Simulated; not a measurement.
# AlFe (Pm-3m): which electronic and magnetic state is lowest, part 2 of 2

Task: compare starts of the moments and shells of AlFe (Pm-3m) at a fixed cell.

DFT LDA, scalar-relativistic, plane waves, PAW. Earlier steps stand in the parts before.

### Step 4. Antiferromagnetic, doubled cell, propagation vector (0, 1/2, 1/2)

The input, input.yaml:

```yaml
crystal:
  lattice:
    - [2.9100011415, 0.0, 0.0]
    - [0.0, 2.9100011415, 2.9100011415]
    - [0.0, 0.0, 5.820002283]
  atoms:
    - { symbol: Al, position: [0.0, 0.0, 0.0] }
    - { symbol: Fe, position: [0.5, 0.5, 0.0], spin: 2.5 }
    - { symbol: Al, position: [0.0, 0.0, 0.5] }
    - { symbol: Fe, position: [0.5, 0.5, 0.5], spin: -2.5 }
basis:
  ecutwfc: 420
  ecutrho_ratio: 4
kpoints:
  mp_grid: { grid: [12, 12, 6] }
hamiltonian:
  xc: lda
scf:
  occupations: { method: gaussian, width: 0.05 }
output:
  forces: true
  stress: true
  eigenvalues: true
  populations: true
magnetization:
  spin_polarized: true
```

Launch:

```sh
$ dft run input.yaml --threads 4 --pin off --max-ram 9216MiB --backend cpu --events-out ev --progress --plain --runs-dir out
```

The log of the run (excerpt; [...] marks lines left out):

```text
Warning: RAYON_NUM_THREADS=4 ignored (pool sized by the plan → 4); use --threads N
[...]
Pseudopotentials: kind: paw
Pseudopotential: Al, paw, valence charge 3, recommended cutoff 420 eV (normal), Al.paw
Pseudopotential: Fe, paw, valence charge 16, recommended cutoff 420 eV (normal), Fe.paw
Functional definition: SPW92
[...]
Crystal: 4 atoms, lattice volume = 49.284 Å³
Basis set: ecut = 420 eV, 961 PW (Γ)
Bands: 26, of which v1, the nominal top of the filled ones, is band 19 counted from 1 (18 counted from 0)
Symmetry: 16 space group operations
Space group: P4/mmm (ITA 123), of the structure as read, at distance tolerance 3.7e-5 Å
Magnetic group: BNS 123.349 (UNI 1009), of the structure as read, at distance tolerance 3.7e-5 Å
k-points: 112 of 864
[...]
Starting moments: Σ|m| = 5 μB on 2 of 4 sites
Starting magnetic order: antiferromagnet; a translation exchanges its spin sublattices: spin-degenerate at every k-point
[...]
WARN: the starting moments were not kept: 1 of 2 ended reversed and 1 kept their direction, counting a site from 0.1 of the cell's largest site moment. The largest reversed, site 3 (counted from 0, in the order of the report's site_moments_mub), started with -2.5 μB and closes at +7.7e-1 [...]
Per-site moments (μB) at R_I (Å): [(-0.024498713572114646, 1.039555651852045), (0.7679232702483925, 1.039555651852045), (-0.02449871357211464, 1.039555651852045), (0.7678545608212826, 1.039555651852045)]
Free energy (F): -9867.080520 eV
[...]
E sigma→0 (E₀):  -9867.077460 eV
Entropy (-TS):   -0.006120 eV (-1.530 meV/atom)
Fermi energy:    13.147283 eV
[...]
--- Forces (eV/Å), atoms counted from 1 ---
  atom   1  Al     0.00000000     0.00000000    -0.00000000
  atom   2  Fe     0.00000000     0.00000000     0.00000000
  atom   3  Al     0.00000000    -0.00000000    -0.00000000
  atom   4  Fe     0.00000000    -0.00000000     0.00000000
[...]
--- Stress (GPa, compression-positive) ---
      -16.211779      -0.000000       0.000000
       -0.000000     -16.211803       0.000000
        0.000000       0.000000     -16.211803
  P = ⅓ Tr σ = -16.2118 GPa (-162.118 kbar)
--- Band table (eV; the first three rows and the last of 224) ---
[... band rows left out ...]
[...]
--- Löwdin populations: 4 sites ---
  site symbol       q [e]    m [muB]
     0     Al      3.1486    -0.0543
     1     Fe     15.6963     0.7968
     2     Al      3.1486    -0.0543
     3     Fe     15.6963     0.7967
  spilling = 0.008163 (of n_electrons = 38.000000)
```

It took 2.1 min on 4 threads of Intel Xeon at 2.50GHz (Skylake/Cascade Lake), shared host; peak memory 0.99 GiB.

This gives: volume 12.321 Å³/atom, pressure -16.21 GPa, metallic, moments in the atoms' spheres Fe 0.77 μB.

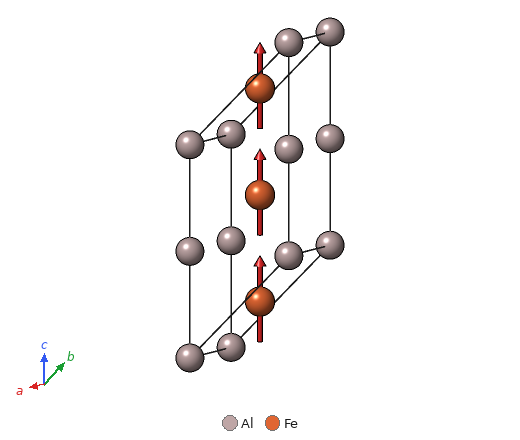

Spin moments on the atoms; the longest arrow is 0.77 μB, and the direction is arbitrary without spin–orbit coupling.

### Step 5. Antiferromagnetic, doubled cell, propagation vector (1/2, 1/2, 1/2)

The input, input.yaml:

```yaml
crystal:
  lattice:
    - [2.9100011415, 0.0, 2.9100011415]
    - [0.0, 2.9100011415, 2.9100011415]
    - [0.0, 0.0, 5.820002283]
  atoms:
    - { symbol: Al, position: [0.0, 0.0, 0.0] }
    - { symbol: Fe, position: [0.5, 0.5, 0.75], spin: 2.5 }
    - { symbol: Al, position: [0.0, 0.0, 0.5] }
    - { symbol: Fe, position: [0.5, 0.5, 0.25], spin: -2.5 }
basis:
  ecutwfc: 420
  ecutrho_ratio: 4
kpoints:
  mp_grid: { grid: [12, 12, 6] }
hamiltonian:
  xc: lda
scf:
  occupations: { method: gaussian, width: 0.05 }
output:
  forces: true
  stress: true
  eigenvalues: true
  populations: true
magnetization:
  spin_polarized: true
```

Launch:

```sh
$ dft run input.yaml --threads 4 --pin off --max-ram 9216MiB --backend cpu --events-out ev --progress --plain --runs-dir out
```

The log of the run (excerpt; [...] marks lines left out):

```text
Warning: RAYON_NUM_THREADS=4 ignored (pool sized by the plan → 4); use --threads N
[...]
Pseudopotentials: kind: paw
Pseudopotential: Al, paw, valence charge 3, recommended cutoff 420 eV (normal), Al.paw
Pseudopotential: Fe, paw, valence charge 16, recommended cutoff 420 eV (normal), Fe.paw
Functional definition: SPW92
[...]
Crystal: 4 atoms, lattice volume = 49.284 Å³
Basis set: ecut = 420 eV, 941 PW (Γ)
Bands: 26, of which v1, the nominal top of the filled ones, is band 19 counted from 1 (18 counted from 0)
Symmetry: 48 space group operations
Space group: Fm-3m (ITA 225), of the structure as read, at distance tolerance 3.7e-5 Å
Magnetic group: BNS 225.121 (UNI 1623), of the structure as read, at distance tolerance 3.7e-5 Å
k-points: 44 of 864
[...]
Starting moments: Σ|m| = 5 μB on 2 of 4 sites
Starting magnetic order: antiferromagnet; a translation exchanges its spin sublattices: spin-degenerate at every k-point
[...]
WARN: the starting moments were not kept: 1 of 2 ended reversed and 1 kept their direction, counting a site from 0.1 of the cell's largest site moment. The largest reversed, site 1 (counted from 0, in the order of the report's site_moments_mub), started with +2.5 μB and closes at -7.7e-1 [...]
Per-site moments (μB) at R_I (Å): [(0.024498745912844053, 1.0395556518520448), (-0.7678873036796244, 1.0395556518520448), (0.024498745912844035, 1.0395556518520448), (-0.7678878364735096, 1.039555651852045)]
Free energy (F): -9867.080521 eV
[...]
E sigma→0 (E₀):  -9867.077460 eV
Entropy (-TS):   -0.006120 eV (-1.530 meV/atom)
Fermi energy:    13.147279 eV
[...]
--- Forces (eV/Å), atoms counted from 1 ---
  atom   1  Al     0.00000000     0.00000000     0.00000000
  atom   2  Fe     0.00000000     0.00000000     0.00000000
  atom   3  Al     0.00000000     0.00000000    -0.00000000
  atom   4  Fe     0.00000000     0.00000000    -0.00000000
[...]
--- Stress (GPa, compression-positive) ---
      -16.211735       0.000000       0.000000
       -0.000000     -16.211735      -0.000000
       -0.000000       0.000000     -16.211735
  P = ⅓ Tr σ = -16.2117 GPa (-162.117 kbar)
--- Band table (eV; the first three rows and the last of 88) ---
[... band rows left out ...]
[...]
--- Löwdin populations: 4 sites ---
  site symbol       q [e]    m [muB]
     0     Al      3.1486     0.0543
     1     Fe     15.6963    -0.7967
     2     Al      3.1486     0.0543
     3     Fe     15.6963    -0.7967
  spilling = 0.008163 (of n_electrons = 38.000000)
```

Wall time 29 s (4 threads of Intel Xeon at 2.50GHz (Skylake/Cascade Lake), shared host); peak memory 0.62 GiB.

In short: volume 12.321 Å³/atom, pressure -16.21 GPa, a metal on this mesh, moments in the atoms' spheres Fe -0.77 μB.

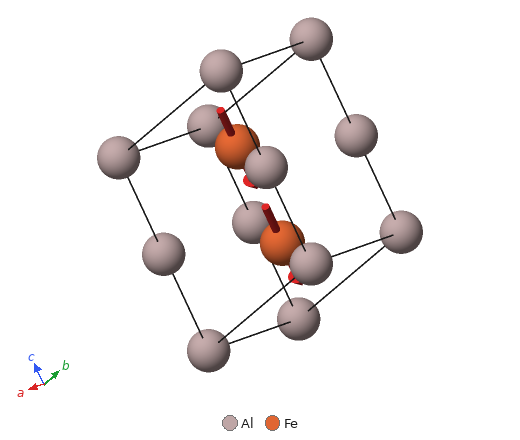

Spin moments on the atoms; the longest arrow is 0.77 μB, and the direction is arbitrary without spin–orbit coupling.

### Step 6. Small parallel starting moments

The input, input.yaml:

```yaml
crystal:
  lattice:
    - [2.9100011415, 0.0, 0.0]
    - [0.0, 2.9100011415, 0.0]
    - [0.0, 0.0, 2.9100011415]
  atoms:
    - { symbol: Al, position: [0.0, 0.0, 0.0] }
    - { symbol: Fe, position: [0.5, 0.5, 0.5], spin: 0.5 }
basis:
  ecutwfc: 420
  ecutrho_ratio: 4
kpoints:
  mp_grid: { grid: [12, 12, 12] }
hamiltonian:
  xc: lda
scf:
  occupations: { method: gaussian, width: 0.05 }
output:
  forces: true
  stress: true
  eigenvalues: true
  populations: true
magnetization:
  spin_polarized: true
```

Launch:

```sh
$ dft run input.yaml --threads 4 --pin off --max-ram 9216MiB --backend cpu --events-out ev --progress --plain --runs-dir out
```

The log of the run (excerpt; [...] marks lines left out):

```text
Warning: RAYON_NUM_THREADS=4 ignored (pool sized by the plan → 4); use --threads N
[...]
Pseudopotentials: kind: paw
Pseudopotential: Al, paw, valence charge 3, recommended cutoff 420 eV (normal), Al.paw
Pseudopotential: Fe, paw, valence charge 16, recommended cutoff 420 eV (normal), Fe.paw
Functional definition: SPW92
[...]
Crystal: 2 atoms, lattice volume = 24.642 Å³
Basis set: ecut = 420 eV, 461 PW (Γ)
Bands: 14, of which v1, the nominal top of the filled ones, is band 10 counted from 1 (9 counted from 0)
Symmetry: 48 space group operations
Space group: Pm-3m (ITA 221), of the structure as read, at distance tolerance 2.9e-5 Å
Magnetic group: BNS 221.92 (UNI 1594), of the structure as read, at distance tolerance 2.9e-5 Å
k-points: 84 of 1728
[...]
Starting moments: Σ|m| = 0.5 μB on 1 of 2 sites
[...]
Per-site moments (μB) at R_I (Å): [(-0.02449828050197196, 1.039555651852045), (0.7678781102926103, 1.039555651852045)]
Free energy (F): -4933.540259 eV
[...]
E sigma→0 (E₀):  -4933.538729 eV
Entropy (-TS):   -0.003060 eV (-1.530 meV/atom)
Fermi energy:    13.147268 eV
[...]
--- Forces (eV/Å), atoms counted from 1 ---
  atom   1  Al    -0.00000000     0.00000000     0.00000000
  atom   2  Fe     0.00000000    -0.00000000     0.00000000
[...]
--- Stress (GPa, compression-positive) ---
      -16.211697       0.000000      -0.000000
        0.000000     -16.211697       0.000000
        0.000000       0.000000     -16.211697
  P = ⅓ Tr σ = -16.2117 GPa (-162.117 kbar)
--- Band table (eV; the first three rows and the last of 168) ---
  k-point 0 ↑: bands = ["-72.7758", "-39.2259", "-39.2259", "-39.2259", "2.9561", "10.6942", "10.6942", "12.8075", "12.8075", "12.8075", "19.2211", "19.2211", "19.2211", "22.2880"]
[...]
--- Löwdin populations: 2 sites ---
  site symbol       q [e]    m [muB]
     0     Al      3.1486    -0.0543
     1     Fe     15.6963     0.7967
  spilling = 0.008163 (of n_electrons = 19.000000)
```

Run time: 4.8 s. Hardware: 4 threads of Intel Xeon at 2.50GHz (Skylake/Cascade Lake), shared host; peak memory 0.37 GiB.

In short: volume 12.321 Å³/atom, pressure -16.21 GPa, no gap, moments in the atoms' spheres Fe 0.77 μB.

### Step 7. The magnetic starts side by side

Energies have the smearing extrapolated to zero.

| start | from the base state (meV/atom) | gap (eV) | pressure (GPa) | moments in spheres (μB) |
| --- | --- | --- | --- | --- |
| ferromagnetic | 0.0 | metal | -16.21 | Fe 0.77 |
| no spin polarisation | 11.5 | metal | -17.34 | none |
| antiferromagnetic, doubled cell, propagation vector (0, 0, 1/2) | 6.6 | metal | -16.59 | Fe 0.60, -0.60 |
| antiferromagnetic, doubled cell, propagation vector (0, 1/2, 1/2) | 0.0 | metal | -16.21 | Fe 0.77 |
| antiferromagnetic, doubled cell, propagation vector (1/2, 1/2, 1/2) | 0.0 | metal | -16.21 | Fe -0.77 |
| small parallel starting moments | 0.0 | metal | -16.21 | Fe 0.77 |

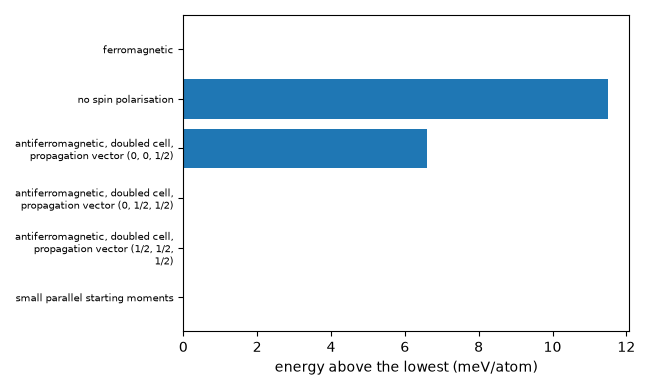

Energy of each magnetic start above the lowest.

Propagation vectors are in units of the typed cell's reciprocal vectors.

### Step 8. What came out

The summary covers parts 1 to 2.

| quantity | value |
| --- | --- |
| lowest magnetic start | ferromagnetic |
| next in this table | 6.6 meV/atom higher |

**Reading.** The lowest state comes from the start «ferromagnetic», matched within 0.3 meV/atom by «antiferromagnetic, doubled cell, propagation vector (0, 1/2, 1/2)», «antiferromagnetic, doubled cell, propagation vector (1/2, 1/2, 1/2)», «small parallel starting moments»; the next lies 6.6 meV/atom higher. The starts «antiferromagnetic, doubled cell, propagation vector (0, 1/2, 1/2)», «antiferromagnetic, doubled cell, propagation vector (1/2, 1/2, 1/2)» ended with parallel moments, so the order typed was lost. At this cell, forbidding spin polarisation costs 11 meV/atom. Only a few orders and starts were tried, so a lower state isn't excluded.
